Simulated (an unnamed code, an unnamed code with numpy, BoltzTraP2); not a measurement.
# GaP: band edges, effective masses and transport, part 2 of 2

Aim: where do the bands of GaP have their extrema, how heavy are electrons and holes, and what Seebeck coefficient follows?

unnamed code; DFT LDA, scalar-relativistic, plane waves, PAW.

So far. Step 3 (The cell as tabulated): At this level the gap is 1.49 eV on the k-mesh of the self-consistent run, which can miss the band edges. Step 4 (Band mesh and path): The path shows an indirect gap of 1.44 eV (valence top at Γ, conduction bottom between Γ and X). The least direct gap is 1.61 eV.

**7. Effective masses**

The curvature is taken from levels at small steps around each extremum, in 13 directions and at two step lengths.

input.yaml

```yaml
crystal:
  lattice:
    - [0.0, 2.72525, 2.72525]
    - [2.72525, 0.0, 2.72525]
    - [2.72525, 2.72525, 0.0]
  atoms:
    - { symbol: Ga, position: [0.0, 0.0, 0.0] }
    - { symbol: P, position: [0.75, 0.75, 0.75] }
kpoints:
  mp_grid: { grid: [8, 8, 8] }
hamiltonian:
  xc: lda
scf:
  occupations: { method: gaussian, width: 0.01 }
  n_extra_bands: 8
output:
  eigenvalues: true
  eigenstates:
    kpoints:
      - [0.0, 0.42656266, 0.42656266]
      - [0.0, 0.430032556, 0.430032556]
      - [0.003469896, 0.42656266, 0.430032556]
      - [0.003469896, 0.430032556, 0.42656266]
      - [0.002453587, 0.429016247, 0.431469834]
      - [-0.002453587, 0.429016247, 0.42656266]
      - [0.002453587, 0.431469834, 0.429016247]
      - [-0.002453587, 0.42656266, 0.429016247]
      [... 204 more points cut here ...]
checkpoint:
  read: start.run
  write: ck
  compress: false
  write_wavefunctions: false
  write_every: 100000
```

The run is started by

```
> dft run input.yaml --threads 4 --pin off --max-ram 9216MiB --backend cpu --events-out ev --progress --plain --runs-dir out
```

Numbers of over 12 decimals in the logs are rounded to 6 here.

Log:

```text
[...]
Crystal: 2 atoms, lattice volume = 40.481 Å³
Basis set: ecut = 420 eV, 749 PW (Γ)
Bands: 17, of which v1, the nominal top of the filled ones, is band 9 counted from 1 (8 counted from 0)
Symmetry: 24 space group operations
[...]
k-points: 29 of 512 (time reversal used)
[...]
SCF iter   3: F=-4433.754006 eV  HF=-4433.754006 eV  |F-HF|=5.00e-11  |Δ(HF+E_count)|=  1.68e-10  Δρ=8.42e-7  dr2=1.50e-10  ethr=3.59e-12  ⟨swp⟩=1.1  Hψ=1348  notcnv=0
SCF 1 converged in 3 iterations: F = -4433.754006 eV  dr2 = 1.50e-10
[...]
SCF converged after 3 iterations
Free energy (F): -4433.754006 eV
[...]
Internal energy: -4433.754006 eV  (E = F + TS)
E sigma→0 (E₀):  -4433.754006 eV
Fermi energy:    7.586360 eV
[...]
--- Band table (eV; the first three rows and the last of 29) ---
  k-point 0: bands = [... 5 lower, -5.6783, 6.8411, 6.8411, 6.8411, 8.4498, 10.6273, 10.6273, 10.6273, ... 4 higher]
  k-point 1: bands = [... 5 lower, -5.4762, 5.1631, 6.6069, 6.6069, 9.1204, 10.9795, 10.9795, 11.1779, ... 4 higher]
  k-point 2: bands = [... 5 lower, -4.9014, 2.9037, 6.1692, 6.1692, 8.8286, 11.4878, 11.4878, 13.0179, ... 4 higher]
  k-point 28: bands = [... 5 lower, -2.5836, 0.1961, 3.2200, 3.3672, 11.4297, 11.6027, 12.7992, 12.8415, ... 4 higher]
```

The job ended after 3.1 s (4 threads of Arm Neoverse V1, shared host; peak memory 0.32 GiB; 12 s of CPU time).

This step gave:

- gap: 1.438 eV
- least direct gap at the extrema: 1.609 eV

Principal masses from central differences at 0.008 and 0.03 1/Å; none where several bands meet, where no mass tensor could be fitted or where the gap at the point is too small for a parabola. Band extrema:

```tsv
band	point	k1	k2	k3	valleys in the zone	degeneracy	E - E_VBM (eV)	direct gap there (eV)	m1 (m_e)	m2 (m_e)	m3 (m_e)	DOS mass of one valley (m_e)	conductivity mass (m_e)	non-parabolicity (1/eV)
conduction	Γ-X 0.85	0	0.4266	0.4266	6	1	1.438	4.056	0.224	0.224	1.06	0.376	0.304	-
conduction	L	0	0	-0.5	4	1	1.5	2.63	0.129	0.129	1.8	0.31	0.186	-
conduction	Γ	0	0	0	1	1	1.609	1.609	0.103	0.103	0.103	0.103	0.103	0.088
valence	Γ	0	0	0	1	3	0	1.609	-	-	-	-	-	-
```

Cartesian directions of the cell. Directional masses, by row:

```tsv
band	point	branch from the edge	offset from the edge (eV)	m along 100 (m_e)	m along 010 (m_e)	m along 001 (m_e)	m along 110 (m_e)	m along 101 (m_e)	m along 011 (m_e)	m along 111 (m_e)
conduction	Γ-X 0.85	1	0	1.06	0.224	0.224	0.369	0.369	0.224	0.304
conduction	L	1	0	0.186	0.186	0.186	0.338	0.129	0.129	0.144
conduction	Γ	1	0	0.103	0.103	0.103	0.103	0.103	0.103	0.104
valence	Γ	1	0	0.316	0.316	0.316	2.38	2.38	2.38	0.848
valence	Γ	2	0	0.316	0.316	0.316	0.328	0.328	0.328	0.848
valence	Γ	3	0	0.0933	0.0933	0.0933	0.0752	0.0752	0.0752	0.0716
```

Band alignment, in eV, zero at the valence-band maximum:

```tsv
	energy (eV)
conduction Γ-X 0.85	1.44
conduction L	1.50
conduction Γ	1.61
valence Γ	0.00
valence Γ	0.00
valence Γ	0.00
```

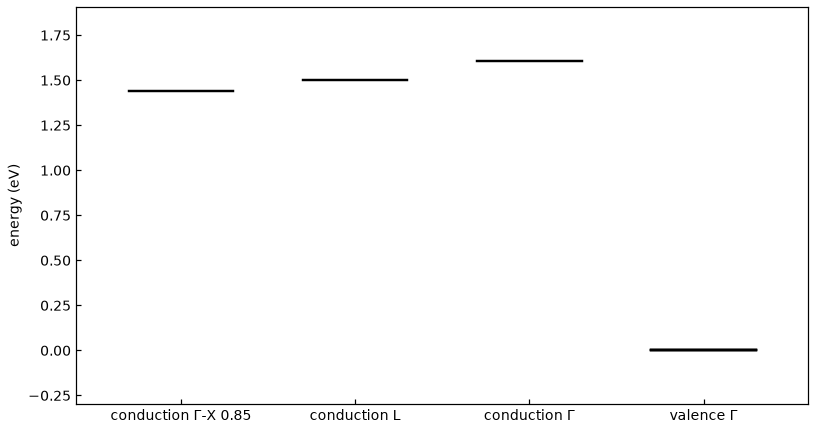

Band alignment.

The refined gap is 1.438 eV, 52 meV under the value on the ground-state mesh, which misses an extremum. The valence top is threefold here, which spin–orbit coupling would split.

**8. Boltzmann transport at constant relaxation time**

Boltzmann transport with one relaxation time: doping only moves the chemical potential, and τ drops out of the Seebeck and Hall coefficients.

This step: DFT LDA, scalar-relativistic, plane waves, PAW (unnamed code with numpy post-processing).

This step gave:

| Item | Value |
| --- | --- |
| hole density-of-states mass at 300 K | 1.25 m_e, all valleys |
| electron density-of-states mass at 300 K | 1.29 m_e, all valleys; rough where light |
| gap used | 1.438 eV |

Rigid bands, constant relaxation time; rows that the mesh does not resolve are left out; x, y and z agree. Transport, by row, the first 40 of 48 rows:

```tsv
T (K)	doping (cm^-3, + holes)	mu - E_VBM (eV)	S x (uV/K)	sigma/tau x (1/(Ω m s))	kappa_e/tau x (W/(m K s))	S² sigma/tau x (W/(m K² s))	R_H, B along z (cm³/C)	Lorenz number (1e-8 V²/K²)	conductivity mass (m_e)	minority/majority carriers	mean S with tau ~ 1/DOS (uV/K)
300	-1.00e21	1.652	-58	7.92e19	5.63e14	2.67e11	-0.00496	2.37	0.356	6.10e-30	-32.8
300	-3.00e20	1.541	-106.2	2.45e19	1.63e14	2.76e11	-0.0176	2.23	0.346	1.50e-27	-64.8
300	-1.00e20	1.483	-171.2	8.32e18	5.35e13	2.44e11	-0.0533	2.14	0.339	4.30e-26	-114.6
300	-3.00e19	1.439	-259.2	2.53e18	1.58e13	1.70e11	-0.178	2.08	0.334	7.90e-25	-196.7
300	-1.00e19	1.407	-348.7	8.49e17	5.23e12	1.03e11	-0.535	2.05	0.332	8.30e-24	-284.8
300	-3.00e18	1.374	-450.6	2.55e17	1.56e12	5.18e10	-1.78	2.04	0.331	9.70e-23	-386.2
300	-1.00e18	1.345	-544.7	8.52e16	5.21e11	2.53e10	-5.35	2.04	0.331	8.90e-22	-480.2
300	-1.00e17	1.285	-742.9	8.52e15	5.21e10	4.70e9	-53.6	2.04	0.331	8.90e-20	-678.3
300	1.00e17	0.1515	747.8	6.94e15	3.87e10	3.88e9	65.5	1.86	0.406	8.90e-20	681.7
300	1.00e18	0.0918	549.5	6.95e16	3.87e11	2.10e10	6.54	1.86	0.406	8.90e-22	483.9
300	3.00e18	0.063	455.3	2.09e17	1.16e12	4.33e10	2.17	1.85	0.405	9.70e-23	390.5
300	1.00e19	0.0303	352.8	7.00e17	3.87e12	8.71e10	0.645	1.84	0.403	8.20e-24	291.1
300	3.00e19	-0.0023	261.4	2.13e18	1.16e13	1.45e11	0.21	1.82	0.397	7.80e-25	208.1
300	1.00e20	-0.0467	164.7	7.25e18	3.97e13	1.97e11	0.0592	1.82	0.389	4.20e-26	131.8
300	3.00e20	-0.1111	85.8	2.15e19	1.34e14	1.58e11	0.0184	2.08	0.394	1.20e-27	63
300	1.00e21	-0.2507	41.3	6.38e19	4.57e14	1.09e11	0.00507	2.39	0.442	1.60e-30	22.6
600	-1.00e21	1.64	-109.3	7.92e19	1.06e15	9.46e11	-0.00489	2.23	0.356	1.90e-15	-67.4
600	-3.00e20	1.515	-182.1	2.42e19	3.09e14	8.02e11	-0.0171	2.13	0.35	7.00e-14	-125.6
600	-1.00e20	1.438	-264	8.14e18	1.02e14	5.67e11	-0.0519	2.09	0.346	9.50e-13	-199.4
600	-3.00e19	1.367	-362.3	2.45e18	3.04e13	3.22e11	-0.174	2.07	0.345	1.20e-11	-294.3
600	-1.00e19	1.308	-455.3	8.19e17	1.01e13	1.70e11	-0.522	2.06	0.344	1.20e-10	-386.3
600	-3.00e18	1.245	-558.5	2.46e17	3.04e12	7.67e10	-1.74	2.06	0.344	1.30e-9	-489.1
600	-1.00e18	1.188	-653	8.20e16	1.01e12	3.50e10	-5.23	2.06	0.344	1.20e-8	-583.5
600	-1.00e17	1.069	-851.3	8.20e15	1.01e11	5.94e9	-52.3	2.06	0.344	1.20e-6	-781.8
600	1.00e17	0.3633	827.5	7.00e15	7.19e10	4.80e9	57.8	1.71	0.402	1.20e-6	781.3
600	1.00e18	0.2441	629.1	7.00e16	7.19e11	2.77e10	5.78	1.71	0.402	1.20e-8	583
600	3.00e18	0.187	534.5	2.10e17	2.16e12	6.00e10	1.93	1.71	0.402	1.30e-9	488.6
600	1.00e19	0.1237	431	7.01e17	7.21e12	1.30e11	0.576	1.72	0.402	1.20e-10	385.8
600	3.00e19	0.0641	337.1	2.10e18	2.18e13	2.39e11	0.191	1.73	0.402	1.20e-11	293.5
600	1.00e20	-0.008	236	6.99e18	7.47e13	3.89e11	0.0562	1.78	0.403	9.00e-13	196.4
600	3.00e20	-0.0922	150	2.05e19	2.39e14	4.62e11	0.018	1.94	0.412	5.90e-14	114.1
600	1.00e21	-0.2417	80	6.32e19	8.42e14	4.05e11	0.00503	2.22	0.446	9.80e-16	48.8
900	-1.00e21	1.617	-150.5	7.88e19	1.51e15	1.79e12	-0.00481	2.13	0.358	1.90e-10	-99.7
900	-3.00e20	1.474	-235.5	2.39e19	4.46e14	1.33e12	-0.0166	2.07	0.353	4.10e-9	-173.5
900	-1.00e20	1.372	-323.2	8.02e18	1.48e14	8.37e11	-0.0503	2.05	0.351	4.50e-8	-256.3
900	-3.00e19	1.273	-424.2	2.41e18	4.43e13	4.34e11	-0.168	2.04	0.351	5.40e-7	-355.3
900	-1.00e19	1.186	-518.1	8.04e17	1.48e13	2.16e11	-0.506	2.04	0.35	5.00e-6	-448.6
900	-3.00e18	1.092	-621.5	2.41e17	4.47e12	9.32e10	-1.69	2.06	0.35	5.50e-5	-551.7
900	-1.00e18	1.007	-715.2	8.05e16	1.61e12	4.12e10	-5.05	2.22	0.35	5.00e-4	-645.2
900	-1.00e17	0.8316	-834.8	8.75e15	1.34e12	6.10e9	-43.2	17	-	0.046	-747.7
```

Mean of the diagonal. The Seebeck coefficient by p-type doping:

```tsv
p-type doping (cm^-3)	300 K (μV/K)	600 K (μV/K)	900 K (μV/K)
1.0e17	748	828	767
1.0e18	550	629	677
3.0e18	455	534	584
1.0e19	353	431	480
3.0e19	261	337	386
1.0e20	165	236	284
3.0e20	85.8	150	196
1.0e21	41.3	80	114
```

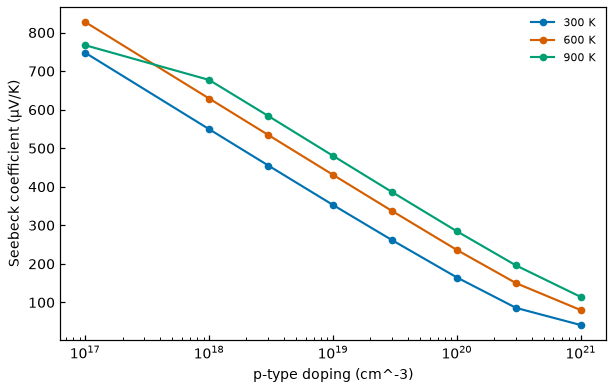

Seebeck coefficient against p-type doping.

The density of states has structure finer than the step of the table below, so its rows give means over 0.25 eV, whole bins alone (the curve runs from -1.5 to 2.92 eV). Peaks (eV: height): -1.480: 1.37, 2.640: 1.91.

Density of states against energy, zero at the valence-band maximum; means over each step:

```tsv
energy (eV)	density of states (states/eV/cell)
-1.25	1.26
-1.00	0.882
-0.75	0.586
-0.50	0.408
-0.25	0.249
0.00	0.0549
0.25	0
0.50	0
0.75	0
1.00	0
1.25	0
1.50	0.123
1.75	0.440
2.00	0.711
2.25	1.02
2.50	1.46
2.75	1.79
```

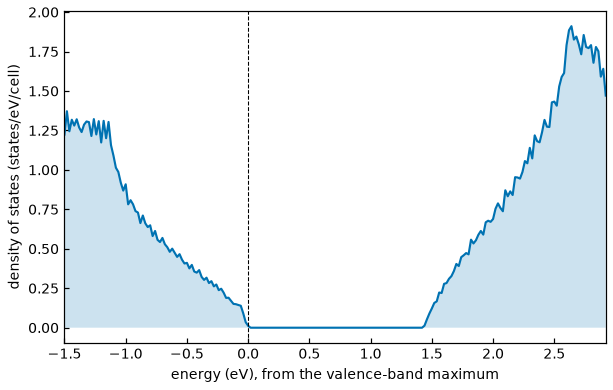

Density of states, plotted against energy.

Settings: bands on 20×20×20 points, 1607 star functions (5 a point), sums on 120×120×120; no shift of the gap.

The thermal density-of-states mass of electrons, 1.3 mₑ, agrees with 1.2 mₑ from the curvature and the valley count.

**9. BoltzTraP2**

BoltzTraP2 reads the same dense bands, as an independent check.

This step: DFT LDA, scalar-relativistic, plane waves, PAW; rigid bands, constant relaxation time (BoltzTraP2 26.3.1).

The run is started by

```
> btp2 -vv -n 4 interpolate -m 5 -e -0.1 -E 0.1 boltztrap.boltztrap
> btp2 -vv -n 4 integrate interpolation.bt2 250:800:250
```

Log:

```text
[... loader messages cut ...]
INFO    │ successfully loaded a VASP calculation
INFO    │ Fermi energy: 0.278017
INFO    │ Number of independent second-order linear response tensors: 1
INFO    │ Nvalence (before BANDANA) = 18.0
INFO    │ BANDANA output
INFO    │ 6 -0.000334248 0.251406 True
INFO    │ 7 0.100796 0.251406 True
INFO    │ 8 0.123743 0.251406 True
INFO    │ 9 0.304628 0.420035 True
INFO    │ 10 0.313067 0.470926 True
INFO    │ Nvalence (after BANDANA chops off low and high lying bands) = 6.0
INFO    │ there are 256 irreducible k points in the input
INFO    │ 1280 irreducible k points have been requested
INFO    │ 48 unique rotations
INFO    │ 61440 total k points in the sphere
INFO    │ 1522 irreducible k points have been generated
INFO    │ the interpolation took 0.667 s
INFO    │ about to save the results to <dir>
INFO    │ saving the results took 0.0923 s
INFO    │ successfully loaded a BT2 calculation
INFO    │ Fermi energy: 0.278017
INFO    │ sucessfully loaded interpolation.bt2
INFO    │ rebuilding the bands took 0.583 s
INFO    │ computing the DOS took 0.44 s
INFO    │ smoothing the DOS took 0.00104 s
INFO    │ Temperatures: [250. 500. 750.]
INFO    │ Fermi level from DFT: 0.278017
INFO    │ Refined Fermi level: 0.277731
INFO    │ Intrinsic chemical potential for each T: [0.27773124 0.27773124 0.27773124]
INFO    │ Chemical potentials: [0.02168676 0.02208251 0.02247825 ... 0.44908712 0.44948286 0.4498786 ]
INFO    │ computing the FD moments took 0.478 s
INFO    │ trace output file: interpolation.trace
INFO    │ conductivity/seebeck output file: interpolation.condtens
INFO    │ Hall coefficient output file: interpolation.halltens
INFO    │ JSON output file: interpolation.btj
```

Run time: 7 s. Hardware: 4 threads; peak memory 0.49 GiB.

Resolved: 1.6 or more steps of the interpolation mesh to the thermal or Fermi wavevector, and some 400 points in the thermal shell; interpolated between the rows of .condtens and .halltens to the stated doping; x, y and z agree. Transport, by row:

```tsv
T (K)	doping (cm^-3, + holes)	mu - E_VBM (eV)	S x (uV/K)	sigma/tau x (1/(Ω m s))	kappa_e/tau x (W/(m K s))	R_H xyz, B along z (cm³/C)	resolved by the mesh
250	-1.00e21	1.653	-37.1	7.80e19	4.79e14	-0.00509	no
250	-3.00e20	1.543	-87.5	2.42e19	1.43e14	-0.0179	no
250	-1.00e20	1.487	-150.7	8.45e18	4.42e13	-0.0531	no
250	-3.00e19	1.446	-233.6	2.53e18	1.35e13	-0.18	no
250	-1.00e19	1.418	-321.6	8.45e17	4.37e12	-0.546	no
250	-1.00e18	1.366	-518.1	8.40e16	4.25e11	-5.52	no
250	1.00e18	0.0705	529.2	6.74e16	3.23e11	6.04	no
250	1.00e19	0.0186	333.8	6.82e17	3.20e12	0.611	no
250	3.00e19	-0.0099	243.9	2.10e18	9.42e12	0.207	no
250	1.00e20	-0.0504	143	7.45e18	3.27e13	0.0625	no
250	3.00e20	-0.1128	76.6	2.08e19	1.20e14	0.0176	no
250	1.00e21	-0.2514	30.2	6.20e19	3.94e14	0.00502	no
500	-1.00e21	1.645	-92.6	7.87e19	9.10e14	-0.00495	no
500	-3.00e20	1.525	-159.1	2.42e19	2.62e14	-0.0172	no
500	-1.00e20	1.455	-237.2	8.19e18	8.56e13	-0.0525	yes
500	-3.00e19	1.393	-333.8	2.47e18	2.55e13	-0.176	yes
500	-1.00e19	1.343	-426.3	8.25e17	8.47e12	-0.529	yes
500	-1.00e18	1.243	-623.6	8.25e16	8.43e11	-5.3	yes
500	1.00e18	0.1911	607.3	7.04e16	6.01e11	5.89	yes
500	1.00e19	0.0904	409.3	7.05e17	6.06e12	0.588	yes
500	3.00e19	0.0399	315.4	2.12e18	1.84e13	0.196	yes
500	1.00e20	-0.0228	214.8	7.06e18	6.39e13	0.0578	yes
500	3.00e20	-0.1002	132.2	2.08e19	2.05e14	0.0182	no
500	1.00e21	-0.2456	67.2	6.33e19	7.31e14	0.00503	yes
750	-1.00e21	1.629	-131	7.88e19	1.29e15	-0.00487	yes
750	-3.00e20	1.496	-210.4	2.40e19	3.80e14	-0.0168	yes
750	-1.00e20	1.406	-295.6	8.06e18	1.26e14	-0.0512	yes
750	-3.00e19	1.322	-395.6	2.43e18	3.75e13	-0.171	yes
750	-1.00e19	1.249	-489.1	8.10e17	1.25e13	-0.515	yes
750	-1.00e18	1.099	-686.9	8.10e16	1.24e12	-5.15	yes
750	1.00e18	0.329	655.4	6.88e16	8.96e11	5.64	yes
750	1.00e19	0.179	457.3	6.88e17	9.01e12	0.563	yes
750	3.00e19	0.1054	363.2	2.06e18	2.72e13	0.187	yes
750	1.00e20	0.0187	261.9	6.84e18	9.26e13	0.0555	yes
750	3.00e20	-0.0772	174.8	2.01e19	2.89e14	0.0179	no
750	1.00e21	-0.2348	97.7	6.28e19	1.02e15	0.005	yes
```

**10. Transport again, with the gap or the interpolation changed**

A gap that is too small overstates the minority carriers when hot, so the conduction bands are shifted up rigidly.

This step: DFT LDA, scalar-relativistic, plane waves, PAW (unnamed code with numpy post-processing).

Numbers from this step:

```yaml
gap_used: 2.255 eV
```

Mean of the diagonal. Table of Seebeck coefficient by n-type doping:

```tsv
n-type doping (cm^-3)	300 K (μV/K)	600 K (μV/K)	900 K (μV/K)
1.0e17	-743	-851	-914
1.0e18	-545	-653	-716
3.0e18	-451	-558	-622
1.0e19	-349	-455	-518
3.0e19	-259	-362	-424
1.0e20	-171	-264	-323
3.0e20	-106	-182	-236
1.0e21	-58	-109	-150
```

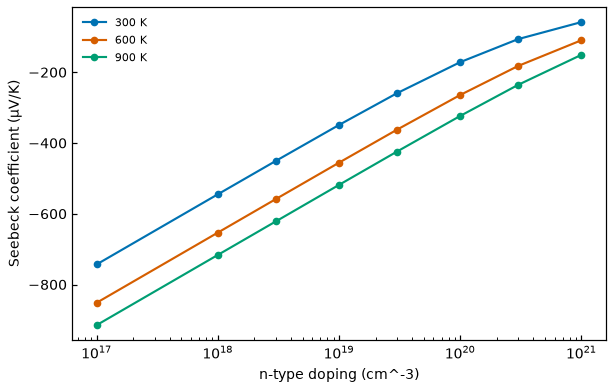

Seebeck coefficient, plotted against n-type doping.

Mean of the diagonal. Table of Seebeck coefficient by p-type doping:

```tsv
p-type doping (cm^-3)	300 K (μV/K)	600 K (μV/K)	900 K (μV/K)
1.0e17	748	828	877
1.0e18	550	629	678
3.0e18	455	534	584
1.0e19	353	431	480
3.0e19	261	337	386
1.0e20	165	236	284
3.0e20	85.8	150	196
1.0e21	41.3	80	114
```

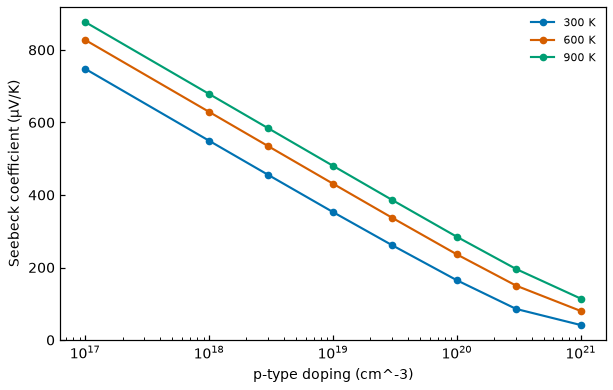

Seebeck coefficient, plotted against p-type doping.

Settings: bands on 20×20×20 points, 1607 star functions (5 a point), sums on 120×120×120; conduction bands shifted by 0.82 eV, to a gap of 2.25 eV (a typed value near the measured gaps).

For p-type 1e18 cm⁻³ at 900 K the Seebeck coefficient goes from 677 to 678 µV/K.

**11. What came out**

```
gap                                                      : 1.438 eV, indirect
valence-band maximum                                     : Γ
conduction-band minimum                                  : Γ–X at 0.85
electron masses (mₑ)                                     : 0.224, 0.224, 1.06
electron valleys                                         : 6
hole masses along [100], from the top branch down (mₑ)   : 0.316, 0.316, 0.0933
hole masses along [111], from the top branch down (mₑ)   : 0.848, 0.848, 0.0716
Seebeck coefficient at 300 K, n-type 1e19 cm⁻³ (x, y, z) : -349, -349, -349 µV/K
Seebeck coefficient at 300 K, p-type 1e19 cm⁻³ (x, y, z) : 353, 353, 353 µV/K
```

GaP has an indirect gap of 1.44 eV at this level, from Γ to Γ–X at 0.85, with conductivity masses of 0.30 mₑ (from the curvature) for electrons and 0.41 mₑ (thermal average) for holes. The conduction valley is strongly anisotropic: its heaviest mass is 4.7 times its lightest. A second conduction valley lies only 0.062 eV higher, within a few kT at 300 K, so it holds a share of the electrons that grows with its mass, and the mass of the lowest valley alone does not describe them. The valence top is 3-fold degenerate, so holes have several branches whose masses depend on direction. Spin–orbit coupling, left out here, would split a branch off, which lowers the hole density of states and the p-type Seebeck coefficient. At 1e20 cm⁻³ and 300 K the power factor over τ is larger for electrons, by a factor of 1.2; equal relaxation times are assumed, which favours heavy bands. Between 1e17 and 1e18 cm⁻³ the Seebeck coefficient of holes falls by 198 µV/K, the (k/e) ln 10 = 198 µV/K a decade of a non-degenerate gas. The Lorenz number goes from 1.86 there (1.86 for one parabolic band at constant τ) to 2.39 at 1e21 cm⁻³, near the degenerate limit of 2.44, in 1e-8 V²/K². Semilocal functionals usually give gaps that are too small, and light masses that are too light along with them. Spin–orbit coupling is left out, which can shift and split bands of the heavier elements. The cell is held at the given size, where this functional leaves a pressure of -2.7 GPa; gaps, masses and elastic constants belong to that cell.

[Launcher and loader lines and one remark on files are left out of these logs.]

[Logs are printed without paths, hosts, clocks, repeated set-up lines and the standing remarks that a program may print on its own settings, such as how far it seeks lower states.]

[Hosts, paths, dates, database ids (printed as entryN), source tags and the programs' standing remarks are cut or masked in the printed files.]
